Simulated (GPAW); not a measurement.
Two runs on PbI2 (P-3m1).

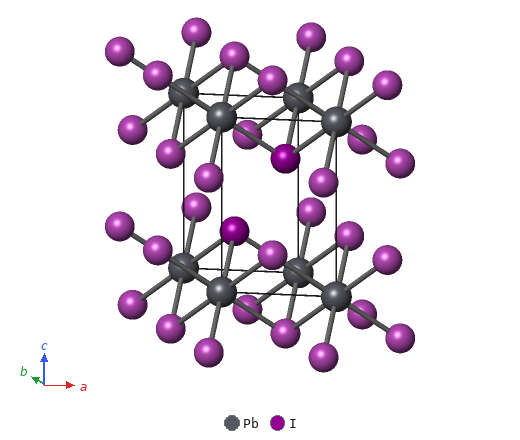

The structure (lead dark grey, iodine purple). Some periodic images of atoms are drawn too.

```
Pb I
1.0
     4.55500    0.00000    0.00000
    -2.27750    3.94475    0.00000
     0.00000    0.00000    6.97700
Pb I
1 2
Direct
  0.00000 0.00000 0.00000
  0.33333 0.66667 0.26500
  0.66667 0.33333 0.73500
```

The cell and positions come from the Crystallography Open Database and are kept as given unless a step says otherwise. Spin-orbit coupling is left out unless a run names it.

The first (GPAW, G0W0 on PBE, PAW, 3×3×4 mesh, 374 bands, screening to 120 eV, Godby-Needs plasmon pole) moved the gap on the mesh from 2.20 eV to 3.09 eV.

Question: What gap does the second give (GPAW, one-shot HSE06 on PBE, PAW, 3×3×4 mesh, static)?

2.84 eV, that is −0.25 eV from the first. A hybrid holds a fixed share of exchange, and no screening is computed.

The 3×3×4 mesh is coarse for this cell, which bears on the long-range parts of exchange and screening.

Wall times in the study that this comes from, which may hold more runs than are used here (GPAW, PbI2, 3 atoms, cutoff 450 eV), all on 4 MPI ranks of Arm Neoverse V1, shared host:

| run | level | k-mesh | bands | screening cutoff | frequencies | wall time |
| --- | --- | --- | --- | --- | --- | --- |
| SCF | PBE | 6×6×4 | – | – | – | 9.1 s |
| states at fixed density | PBE | 3×3×4 | 815 | – | – | 70 s |
| G0W0 | PBE | 3×3×4 | 374 | 120 eV | plasmon pole | 3.7 min |
| hybrid levels | HSE06 on PBE | 3×3×4 | – | – | – | 3.6 s |

Each time is that of one step. Some steps read the files of earlier runs, which need not all be listed here.

[Paths, hosts, dates, memory and timing lines, banners, echoed tables and standing remarks are left out of the program output.]

[Logs are printed without paths, hosts, clocks, repeated set-up lines and the standing remarks that a program may print on its own settings, such as how far it seeks lower states.]

[Runs of the session that timed out or met a known fault of the program may be left out.]

[Hosts, paths, dates, database ids (printed as entryN), source tags and the programs' standing remarks are cut or masked in the printed files.]
